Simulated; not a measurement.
# In₂Ag₂GeS₆: crystal structure

In₂Ag₂GeS₆ (space group Cc, No. 9), a = 12.194 Å, b = 7.141 Å, c = 12.157 Å and β = 109.9°. This is the relaxed structure, by PBEsol.

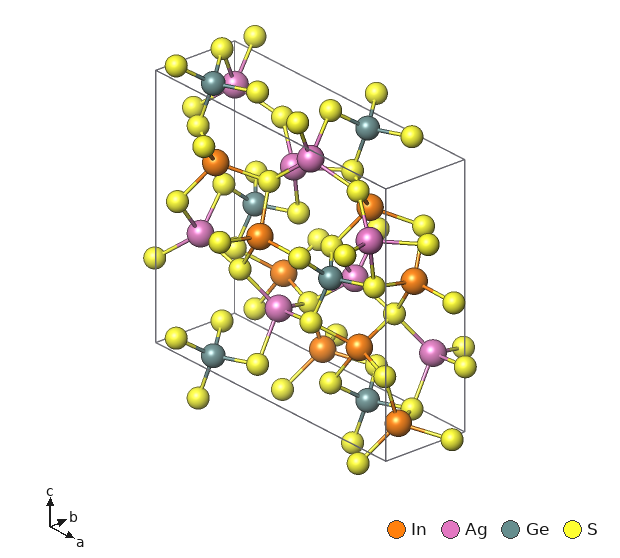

The frame is the conventional cell. Atoms beyond the cell are drawn where they complete the neighbours of those inside.

## Read from the plot

1. How many S atoms surround each Ag, and how far away?
2. By how many S atoms is Ge surrounded, and in which shape?

## Answers

1. Four S, 2.51–2.65 Å away.
2. Four S, at the corners of a tetrahedron, 2.20–2.22 Å away.

The structure is taken as given: this run doesn't tell whether it is the form that the compound takes at room conditions.

Run time: 5.2 min on 4 threads of Arm Neoverse V2, shared host (cell relaxation, PBEsol, In2Ag2GeS6, 22 atoms, k-mesh 5×5×3, cutoff 420 eV).
